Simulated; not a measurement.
# Sr2MnO4: parallel and opposed starts

Wanted: the moments of Sr2MnO4 and the energy of each order that was tried.

Calculated with an electronic-structure code; PBEsol with U = 4 eV on Mn d; plane-wave spin-polarised DFT, collinear, default PAW files, self-consistent single point.

## (1) Set-up

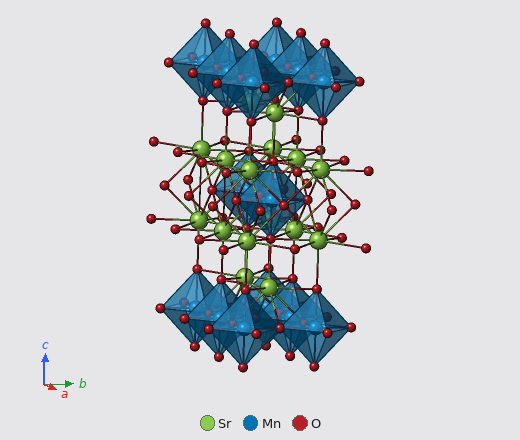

The cell as given, slightly off an axis (strontium green, manganese blue, oxygen red). 2×1×1 cells are drawn. This picture shows the conventional cell, with its axes. Some periodic images of atoms are drawn too.

## (2) Run 1 (ferro +)

The first start has every moment pointing the same way.

The input, input.yaml:

```yaml
crystal:
  lattice:
    - [-1.8935, 1.8935, 6.248]
    - [1.8935, -1.8935, 6.248]
    - [1.8935, 1.8935, -6.248]
  atoms:
    - { symbol: Sr, position: [0.356, 0.356, 0.0] }
    - { symbol: Sr, position: [0.644, 0.644, 0.0] }
    - { symbol: Mn, position: [0.0, 0.0, 0.0], spin: 4.5 }
    - { symbol: O, position: [0.5, 0.0, 0.5] }
    - { symbol: O, position: [0.0, 0.5, 0.5] }
    - { symbol: O, position: [0.157, 0.157, 0.0] }
    - { symbol: O, position: [0.843, 0.843, 0.0] }
magnetization:
  spin_polarized: true
kpoints:
  mp_grid: { grid: [12, 12, 12] }
hamiltonian:
  xc: pbesol
  hubbard:
    sites: [{ species: Mn, l: d, u_eff: 4.0 }]
    projectors: ortho-atomic
scf:
  occupations: { method: fermi_dirac, width: 0.02 }
checkpoint:
  write: ground.run
  compress: false
  write_wavefunctions: false
  write_every: 100000
```

The run is started by

```sh
$ dft run input.yaml --threads 4 --pin off --max-ram 8192MiB --backend cpu --events-out ev --progress --plain --runs-dir out
```

Numbers of over 12 decimals in the logs are rounded to 6 here.

The program printed:

```text
basis.fft_grid_basis auto: the FFT boxes are laid along the combinations [[1, 0, 1], [0, 1, 1], [0, 0, 1]] of the cell's own vectors, 3.787, 3.787 and 6.798 Å long. The dense box has 27×27×48 points. Along the cell's own vectors, as sized, it would have 48×48×48, 3.16 times as many. Of the 16 symmetry operations that the crystal satisfies within crystal.symmetry.tolerance (time reversal apart; of a slab, those that k [...]
Engine: dft, aarch64-unknown-linux-gnu
Pseudopotentials: kind: paw
Pseudopotential: Sr, paw, valence charge 10, recommended cutoff 420 eV (normal), Sr.paw
Pseudopotential: Mn, paw, valence charge 15, recommended cutoff 420 eV (normal), Mn.paw
Pseudopotential: O, paw, valence charge 6, recommended cutoff 420 eV (normal), O.paw
Functional definition: PBEsol
  exchange = pbesol_x
  correlation = pbesol_c
Crystal: 7 atoms, lattice volume = 89.605 Å³
Basis set: ecut = 420 eV, 1761 PW (Γ), FFT grids on a1+a3, a2+a3, a3
Bands: 39, of which v1, the nominal top of the filled ones, is band 30 counted from 1 (29 counted from 0)
Symmetry: 16 space group operations
Space group: I4/mmm (ITA 139), of the structure as read, at distance tolerance 4.5e-5 Å
Magnetic group: BNS 139.531 (UNI 1191), of the structure as read, at distance tolerance 4.5e-5 Å
k-points: 163 of 1728
Non-local potential: Sr, projectors of the file, l = 0: 3, l = 1: 2, l = 2: 2
Non-local potential: Mn, projectors of the file, l = 0: 3, l = 1: 2, l = 2: 3, l = 3: 1
Non-local potential: O, projectors of the file, l = 0: 2, l = 1: 2, l = 2: 1
PAW form: soft (Blöchl's): semilocal exchange-correlation on the pseudo side does not see the compensation charge
PAW frozen core: Sr, regenerated for the run's functional, and the local potential with it (the file was generated under x = pbe(κ = 0.804, μ = 0.219515), c = pbe(β = 0.066725))
PAW frozen core: Mn, regenerated for the run's functional, and the local potential with it (the file was generated under x = pbe(κ = 0.804, μ = 0.219515), c = pbe(β = 0.066725))
PAW frozen core: O, regenerated for the run's functional, and the local potential with it (the file was generated under x = pbe(κ = 0.804, μ = 0.219515), c = pbe(β = 0.066725))
PAW one-centre angular grid: Sr, 110 points (default); XC on 64 Gauss nodes
PAW one-centre angular grid: Mn, 590 points (default); XC on 64 Gauss nodes
PAW one-centre angular grid: O, 110 points (default); XC on 64 Gauss nodes
Initial density: superposition of atomic densities (chi_scale 0.1, normalization cell, long waves kept (reshape's long-wave potential 0.12 eV rms))
Starting moments: Σ|m| = 4.5 μB on 1 of 7 sites
Initial wavefunctions: pseudopotential atomic-orbital guess
Functional: x = pbesol(κ = 0.804, μ = 0.123457), c = pbesol(β = 0.046)
SCF iter   1: F=—  HF=-13101.488093 eV  |F-HF|=—  |Δ(HF+E_count)|=         —  Δρ=5.56e-2 (↑5.56e-2 ↓5.10e-2)  dr2=7.12e0  dr2_m=5.39e-1  M=3.244 μB ∫|m|=4.309 μB  β_m=0.30  ethr=3.10e-3  ⟨swp⟩=8.2  Hψ=62343  notcnv=0
preconditioner: auto → Kerker (q_TF=auto, 2.545 Å⁻¹)  [metal: Δε(μ)=0.001 eV  Ē_g=13.723 eV  σ=0.020 eV  W_gap=0.01  n_scr=24 (ndim 8)  ℏωp=26.9 eV  f_vac=0.000  D(μ)=2.91/eV (n_scr^D=24)]
spin=Collinear: Kerker preconditioning applied to the charge; magnetization (m = ρ↑ − ρ↓) channel mixes plain (no charge-response kernel on spin).
SCF iter   2: F=—  HF=-13100.945197 eV  |F-HF|=—  |Δ(HF+E_count)|=   5.43e-1  Δρ=4.26e-2 (↑4.26e-2 ↓2.48e-2)  dr2=2.23e0  dr2_m=6.22e-1  M=3.050 μB ∫|m|=4.105 μB  β_m=0.30  ethr=3.10e-3  ⟨swp⟩=2.6  Hψ=22353  notcnv=0  defer=1313
SCF iter   3: F=—  HF=-13101.079809 eV  |F-HF|=—  |Δ(HF+E_count)|=   1.35e-1  Δρ=3.21e-2 (↑3.21e-2 ↓1.94e-2)  dr2=1.34e0  dr2_m=3.85e-1  M=3.028 μB ∫|m|=4.027 μB  β_m=0.30  ethr=3.10e-3  ⟨swp⟩=2.3  Hψ=13934  notcnv=0  defer=1315
SCF iter   4: F=—  HF=-13101.038752 eV  |F-HF|=—  |Δ(HF+E_count)|=   4.11e-2  Δρ=2.02e-2 (↑9.02e-3 ↓2.02e-2)  dr2=3.69e-1  dr2_m=9.25e-2  M=3.069 μB ∫|m|=4.079 μB  β_m=0.30  ethr=2.27e-3  ⟨swp⟩=3.3  Hψ=24880  notcnv=0  defer=1245
SCF iter   5: F=—  HF=-13101.176514 eV  |F-HF|=—  |Δ(HF+E_count)|=   1.38e-1  Δρ=3.04e-2 (↑3.04e-2 ↓1.07e-2)  dr2=7.63e-1  dr2_m=2.46e-1  M=3.000 μB ∫|m|=3.871 μB  β_m=0.30  ethr=6.26e-4  ⟨swp⟩=3.0  Hψ=26054  notcnv=0  defer=1296
SCF iter   6: F=—  HF=-13101.141220 eV  |F-HF|=—  |Δ(HF+E_count)|=   3.53e-2  Δρ=1.39e-2 (↑1.39e-2 ↓9.06e-3)  dr2=5.10e-2  dr2_m=9.95e-2  M=3.004 μB ∫|m|=3.872 μB  β_m=1.00  ethr=6.26e-4  ⟨swp⟩=2.5  Hψ=19219  notcnv=0  defer=1293
SCF iter   7: F=—  HF=-13101.190218 eV  |F-HF|=—  |Δ(HF+E_count)|=   4.90e-2  Δρ=2.91e-3 (↑1.95e-3 ↓2.91e-3)  dr2=1.47e-2  dr2_m=6.95e-4  M=3.011 μB ∫|m|=3.844 μB  β_m=0.30  ethr=8.65e-5  ⟨swp⟩=2.9  Hψ=26076  notcnv=0  defer=1341
SCF iter   8: F=—  HF=-13101.211751 eV  |F-HF|=—  |Δ(HF+E_count)|=   2.15e-2  Δρ=3.18e-3 (↑1.29e-3 ↓3.18e-3)  dr2=6.24e-3  dr2_m=3.35e-3  M=3.010 μB ∫|m|=3.802 μB  β_m=0.30  ethr=2.50e-5  ⟨swp⟩=2.2  Hψ=16326  notcnv=0  defer=1400
Mixer restart at iter 8: flushing history
spin-set hold released at iteration 8 (site moments contracting): the magnetisation degrees of freedom join the quasi-Newton model from the next iteration; the mixer history was flushed
SCF iter   9: F=—  HF=-13101.225453 eV  |F-HF|=—  |Δ(HF+E_count)|=   1.37e-2  Δρ=3.12e-3 (↑3.12e-3 ↓2.58e-3)  dr2=1.13e-3  dr2_m=6.49e-3  M=3.009 μB ∫|m|=3.763 μB  β_m=0.65  ethr=1.06e-5  ⟨swp⟩=2.0  Hψ=15434  notcnv=0  defer=1400
[...]
SCF iter  15: F=—  HF=-13101.263709 eV  |F-HF|=—  |Δ(HF+E_count)|=   8.44e-7  Δρ=5.07e-5 (↑5.07e-5 ↓4.19e-5)  dr2=8.75e-6  dr2_m=1.48e-7  M=3.021 μB ∫|m|=3.520 μB  β_m=0.96  ethr=1.84e-8  ⟨swp⟩=2.1  Hψ=19726  notcnv=0  defer=1406
SCF iter  16: F=—  HF=-13101.263709 eV  |F-HF|=—  |Δ(HF+E_count)|=   3.20e-7  Δρ=4.23e-5 (↑4.23e-5 ↓1.96e-5)  dr2=4.15e-6  dr2_m=1.29e-7  M=3.021 μB ∫|m|=3.520 μB  β_m=0.82  ethr=1.48e-8  ⟨swp⟩=1.0  Hψ=11301  notcnv=0  defer=1406
SCF iter  17: F=—  HF=-13101.263708 eV  |F-HF|=—  |Δ(HF+E_count)|=   5.18e-7  Δρ=5.07e-6 (↑5.07e-6 ↓5.07e-6)  dr2=1.84e-7  dr2_m=2.24e-9  M=3.021 μB ∫|m|=3.520 μB  β_m=0.91  ethr=7.04e-9  ⟨swp⟩=1.6  Hψ=13273  notcnv=0  defer=1406
iter 18 met the thresholds in force, and the SCF goes on: an eigenvalue changes by 0.54 meV, over its tolerance of 0.50 meV (output.eigenvalues, Limitations)
SCF iter  18: F=-13101.263708 eV  HF=-13101.263708 eV  |F-HF|=2.36e-8  |Δ(HF+E_count)|=   1.71e-8  Δρ=2.48e-6 (↑2.48e-6 ↓1.52e-6)  dr2=3.59e-8  dr2_m=1.54e-9  M=3.021 μB ∫|m|=3.520 μB  β_m=0.96  ethr=1.69e-10  ⟨swp⟩=2.6  Hψ=24264  notcnv=0
iter 19 met the thresholds in force, and the SCF goes on: an eigenvalue changes by 0.59 meV, over its tolerance of 0.50 meV (output.eigenvalues, Limitations)
SCF iter  19: F=-13101.263708 eV  HF=-13101.263708 eV  |F-HF|=9.76e-9  |Δ(HF+E_count)|=   1.77e-9  Δρ=2.05e-6 (↑2.05e-6 ↓1.18e-6)  dr2=1.11e-8  dr2_m=2.79e-10  M=3.021 μB ∫|m|=3.520 μB  β_m=1.00  ethr=6.08e-11  ⟨swp⟩=1.0  Hψ=31136  notcnv=0
Mixer restart at iter 19: flushing history
SCF iter  20: F=-13101.263708 eV  HF=-13101.263708 eV  |F-HF|=4.37e-7  |Δ(HF+E_count)|=   5.52e-8  Δρ=1.31e-5 (↑1.31e-5 ↓8.67e-6)  dr2=4.68e-7  dr2_m=8.16e-9  M=3.021 μB ∫|m|=3.520 μB  β_m=1.00  ethr=1.88e-11  ⟨swp⟩=2.1  Hψ=20976  notcnv=0  defer=1408  κ⁻¹=1.0e0(r=1)
SCF iter  21: F=-13101.263708 eV  HF=-13101.263708 eV  |F-HF|=5.78e-10  |Δ(HF+E_count)|=   5.61e-8  Δρ=5.67e-7 (↑5.67e-7 ↓3.30e-7)  dr2=6.81e-10  dr2_m=3.61e-11  M=3.021 μB ∫|m|=3.520 μB  ethr=1.88e-11  ⟨swp⟩=1.0  Hψ=34968  notcnv=0
SCF 1 converged in 21 iterations: F = -13101.263708 eV  dr2 = 6.81e-10
  greatest PAW one-centre occupation: 1.000 electrons in one spin orbital (limit 2), on the Mn atom at site 2 (counted from 0), in its partial waves of l = 0
SCF converged after 21 iterations
an eigenvalue changed by more than its tolerance at an iteration that met the thresholds in force, so the SCF went on 2 times, its first undamped step at iteration 19: the last check found none over its tolerance
Magnetization: 3.0207 μB (31.0104 up, 27.9896 down)
Absolute magnetization: 3.5415 μB (∫|ρ↑−ρ↓|, with the PAW one-centre terms)
Spin contamination: 0.1315 ħ² per cell (⟨S²⟩ above its minimum at these occupations)
Per-site moments (μB) at R_I (Å): [(0.0026938, 1.0257654), (0.0026938, 1.025765), (2.657592, 0.781069), (-0.0068344, 0.781069), (-0.0068344, 0.781069), (-0.038774, 0.809272), (-0.038774, 0.809272)]
Free energy (F): -13101.263708 eV
Harris-Foulkes:  -13101.263708 eV  (|F-HF|=5.78e-10)
Internal energy: -13101.262662 eV  (E = F + TS)
E sigma→0 (E₀):  -13101.263185 eV
Entropy (-TS):   -0.001046 eV (-0.149 meV/atom)
Fermi energy:    9.376302 eV
--- Per-component energies (eV) ---
  E_band       = -386.901448
  E_kinetic    = 1494.035768
  E_local      = -5365.675936  (includes V_loc(G=0)·N_el)
  E_nonlocal   = 838.681837
  E_hartree    = 2005.717812
  E_xc         = -751.782818
  E_vxc        = -847.738403  (∫ρ·V_xc dr)
  E_hubbard    = 2.649968  (on-site DFT+U / exact-exchange correction)
  E_vhub       = -5.106066  (the Hubbard potential's part of the band-sum identity)
  E_paw        = -7162.719059  (= ΣΔE_a)
  E_vpaw       = -512.543830  (= ΣTr[D̂ρ^β])
  E_aug_tail   = 0.009789  (compensation charges beyond the density's cutoff)
  E_ewald      = -4162.759520
  E_core_change = 0.579497  (= ΣΔE_core)
  E_smearing   = -0.001046  (= −TS)
  E_closure    = 0.000000  (closes the sum)
  Σ components = -13101.263708   (vs F -13101.263708, Δ=0.00e0)
Occupation matrices written to <dir>
```

Run time: 38 s. Hardware: 4 threads of Arm Neoverse V1, shared host; peak memory 1.1 GiB; 2.5 min of CPU time.

Reading the cycles: dr2 is the Hartree energy of the density residual (eV), the measure of convergence; HF is the Harris–Foulkes estimate of the energy, which meets the free energy F at convergence.

Site moment by atom:

```
atom  site moment (μB)
 Sr1              0.00
 Sr2              0.00
 Mn3              2.66
  O4             -0.01
  O5             -0.01
  O6             -0.04
  O7             -0.04
```

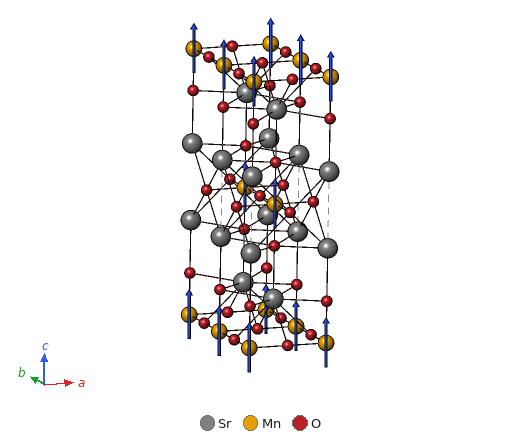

Site moment as arrows, the longest 2.66 μB. Up and down stand for the sign. Arrows give size and sign along the axis of quantisation, drawn up and down the page. 1×2×1 conventional cells are drawn. Some periodic images of atoms are drawn too.

The run ends ferromagnetic, with moments up to 2.66 μB.

## (3) Run 2 (antiferro q=(0,0,1/2) +−)

Wavevectors q are in fractions of the reciprocal vectors of the first cell as typed.

Opposed moments come next; the k mesh has the same density, so that energies compare.

The shells start from the occupation matrices of the lowest run so far, in the hope that the orders share one orbital state.

This order needs a doubled cell of 14 atoms.

The input, input.yaml:

```yaml
crystal:
  lattice:
    - [-1.8935, 1.8935, 6.248]
    - [1.8935, -1.8935, 6.248]
    - [3.787, 3.787, -12.496]
  atoms:
    - { symbol: Sr, position: [0.356, 0.356, 0.0] }
    - { symbol: Sr, position: [0.356, 0.356, 0.5] }
    - { symbol: Sr, position: [0.644, 0.644, 0.0] }
    - { symbol: Sr, position: [0.644, 0.644, 0.5] }
    - { symbol: Mn, position: [0.0, 0.0, 0.0], spin: 4.5 }
    - { symbol: Mn, position: [0.0, 0.0, 0.5], spin: -4.5 }
    - { symbol: O, position: [0.5, 0.0, 0.25] }
    - { symbol: O, position: [0.5, 0.0, 0.75] }
    - { symbol: O, position: [0.0, 0.5, 0.25] }
    - { symbol: O, position: [0.0, 0.5, 0.75] }
    - { symbol: O, position: [0.157, 0.157, 0.0] }
    - { symbol: O, position: [0.157, 0.157, 0.5] }
    - { symbol: O, position: [0.843, 0.843, 0.0] }
    - { symbol: O, position: [0.843, 0.843, 0.5] }
magnetization:
  spin_polarized: true
kpoints:
  mp_grid: { grid: [12, 12, 6] }
hamiltonian:
  xc: pbesol
  hubbard:
    occupation_matrices:
      a2_more:
        matrix:
          - [0.5805, 0.0, 0.0, 0.0, 0.0]
          - [0.0, 0.9962, 0.0, 0.0, 0.0]
          - [0.0, 0.0, 0.9962, 0.0, 0.0]
          - [0.0, 0.0, 0.0, 0.5277, 0.0]
          - [0.0, 0.0, 0.0, 0.0, 0.9964]
      a2_less:
        matrix:
          - [0.345, 0.0, 0.0, 0.0, 0.0]
          - [0.0, 0.1481, 0.0, 0.0, 0.0]
          - [0.0, 0.0, 0.1481, 0.0, 0.0]
          - [0.0, 0.0, 0.0, 0.3164, 0.0]
          - [0.0, 0.0, 0.0, 0.0, 0.1485]
    sites:
      - { site: 4, l: d, u_eff: 4.0, starting_ns: [{ spin: up, occupation_matrix: a2_more }, { spin: down, occupation_matrix: a2_less }] }
      - { site: 5, l: d, u_eff: 4.0, starting_ns: [{ spin: up, occupation_matrix: a2_less }, { spin: down, occupation_matrix: a2_more }] }
    projectors: ortho-atomic
scf:
  occupations: { method: fermi_dirac, width: 0.02 }
  lower_state_search: "off"
checkpoint:
  write: ground.run
  compress: false
  write_wavefunctions: false
  write_every: 100000
```

The program printed:

```text
[...]
Crystal: 14 atoms, lattice volume = 179.210 Å³
Basis set: ecut = 420 eV, 3521 PW (Γ), FFT grids on a1+a2+a3, a2, −a1+a2
Bands: 78, of which v1, the nominal top of the filled ones, is band 59 counted from 1 (58 counted from 0)
Symmetry: 8 space group operations
[...]
k-points: 154 of 864
[...]
Starting moments: Σ|m| = 9 μB on 2 of 14 sites
Starting magnetic order: antiferromagnet; a translation exchanges its spin sublattices: spin-degenerate at every k-point
[...]
SCF iter   1: F=—  HF=-26203.763939 eV  |F-HF|=—  |Δ(HF+E_count)|=         —  Δρ=5.72e-2 (↑5.72e-2 ↓5.72e-2)  dr2=1.13e1  dr2_m=2.57e0  M=0.000 μB ∫|m|=7.266 μB  β_m=0.30  ethr=3.10e-3  ⟨swp⟩=7.2  Hψ=55549  notcnv=0  defer=702
[...]
spin=Collinear: Resta preconditioning applied to the charge; magnetization (m = ρ↑ − ρ↓) channel mixes plain (no charge-response kernel on spin).
SCF iter   2: F=—  HF=-26202.567730 eV  |F-HF|=—  |Δ(HF+E_count)|=    1.20e0  Δρ=3.85e-2 (↑3.85e-2 ↓3.85e-2)  dr2=3.75e0  dr2_m=1.75e0  M=0.000 μB ∫|m|=7.125 μB  β_m=0.30  ethr=3.10e-3  ⟨swp⟩=2.0  Hψ=18704  notcnv=0  defer=2124
[...]
SCF iter  16: F=-26202.664215 eV  HF=-26202.664215 eV  |F-HF|=9.02e-9  |Δ(HF+E_count)|=   2.34e-8  Δρ=2.61e-6 (↑2.61e-6 ↓2.61e-6)  dr2=4.99e-9  dr2_m=9.61e-9  M=0.000 μB ∫|m|=6.778 μB  ethr=8.47e-11  ⟨swp⟩=11.4  Hψ=60148  notcnv=0
SCF 1 converged in 16 iterations: F = -26202.664215 eV  dr2 = 4.99e-9
[...]
SCF converged after 16 iterations
Magnetization: 0.0000 μB (59.0000 up, 59.0000 down)
Absolute magnetization: 6.7905 μB (∫|ρ↑−ρ↓|, with the PAW one-centre terms)
[...]
Per-site moments (μB) at R_I (Å): [(-0.00214656, 1.0257654), (0.00214656, 1.025765), (-0.00214656, 1.025765), (0.00214656, 1.025765), (2.622578, 0.781069), (-2.622578, 0.781069), (8.491763916252313e-17, 0.781069), (-9.771871785833956e-17, 0.781069), (-3.658614629084949e-17, 0.781069), (1.0397385979348252e-17, 0.781069), (-0.044913, 0.809272), (0.044913, 0.809272), (-0.044913, 0.809272), (0.044913, 0.809272)]
Free energy (F): -26202.664215 eV
[...]
Internal energy: -26202.664215 eV  (E = F + TS)
E sigma→0 (E₀):  -26202.664215 eV
Fermi energy:    9.784474 eV
[...]
--- Specified on-site occupations, and those of the state reported ---
  electrons in the specified blocks: 10.4062 specified, 10.4214 found
  site 4 (l=d) ↑: largest change of an orbital's occupation 0.0227; electrons 4.0970 specified, 4.0783 found; spectral distance 0.0245
  site 5 (l=d) ↓: largest change of an orbital's occupation 0.0227; electrons 4.0970 specified, 4.0783 found; spectral distance 0.0245
[...]
Occupation matrices written to <dir>
```

It took 67 s on 4 threads; peak memory 2.9 GiB; 4.5 min of CPU time.

Site moment by atom:

```
atom  site moment (μB)
 Sr1              0.00
 Sr2              0.00
 Sr3              0.00
 Sr4              0.00
 Mn5              2.62
 Mn6             -2.62
  O7              0.00
  O8              0.00
  O9              0.00
 O10              0.00
 O11             -0.04
 O12              0.04
 O13             -0.04
 O14              0.04
```

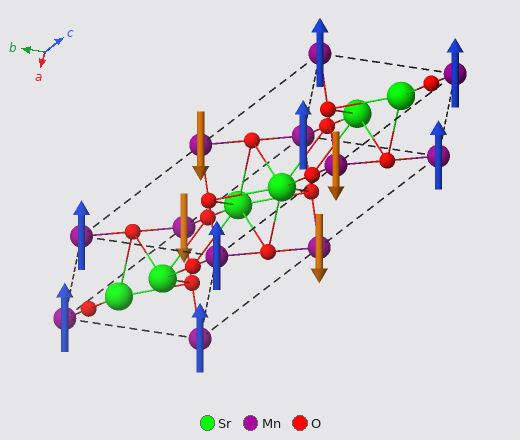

Site moment as arrows, the longest 2.62 μB. Up and down stand for the sign. Arrows give size and sign along the axis of quantisation, drawn up and down the page. The two directions have two colours. Some periodic images of atoms are drawn too.

The run ends antiferromagnetic, with moments up to 2.62 μB, 9.77 meV an atom below the first run in free energy.

(Part 1 of 2 ends here.)

[Logs and program files are shortened in this print: banners, set-up blocks, solver, clock and traceback lines can be left out without a mark of their own.]

[Logs are printed without paths, hosts, clocks, repeated set-up lines and the standing remarks that a program may print on its own settings, such as how far it seeks lower states.]

[Hosts, paths, dates, database ids (printed as entryN), source tags and the programs' standing remarks are cut or masked in the printed files.]

[Where a cell is said to come from a database of computed structures, the database is the Materials Project.]
